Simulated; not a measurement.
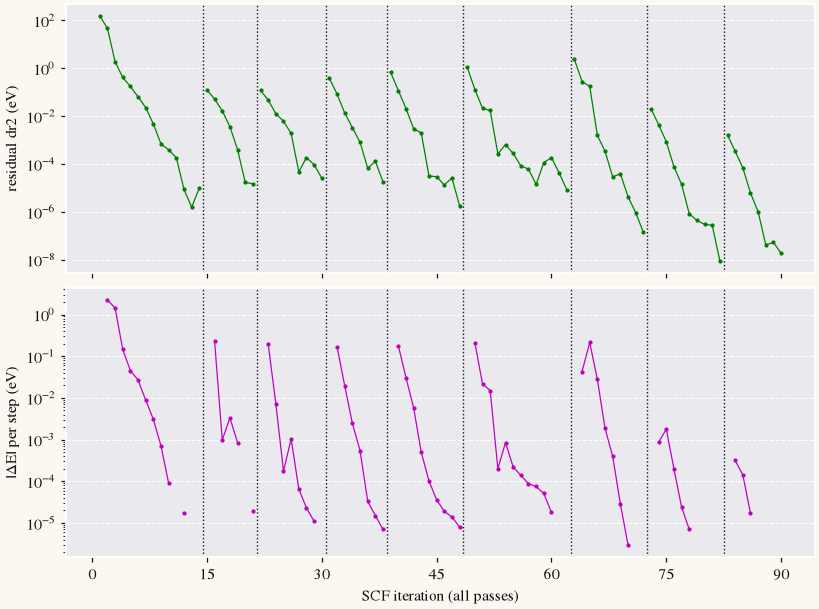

The plot shows the SCF iterations of a calculation: density residual dr2, step-to-step change of the Harris–Foulkes energy. Each stretch between dotted lines is the SCF of one geometry step of a relaxation. Energy differences below 3 × 10⁻⁶ eV aren't drawn. dr2 is the charge part; the magnetisation has a residual of its own.

- system: Ti$_{4}$Al$_{6}$Ru (slab, 11 atoms in the cell)
- method: DFT PBE, scalar-relativistic, plane waves, PAW; cutoff 420 eV, 7×7×1 k-mesh, Gaussian smearing of 0.1 eV, collinear spins

### How did this run end?

It was still iterating, at step 90, when the time limit ended it. There are 9 passes, of 14, 7, 9, 8, 10, 14, 10, 10 and 8 iterations. In pass 9, the residual goes from 1.6 × 10⁻³ at the first step to 1.9 × 10⁻⁸ at the last.

Timing: the PBE relaxation behind this (11 atoms in its input) was stopped at its time limit after 15 min of wall time on 2 threads of Arm Neoverse V1, with a peak memory of 1.2 GiB. The host was shared with other jobs. The program was a development build.
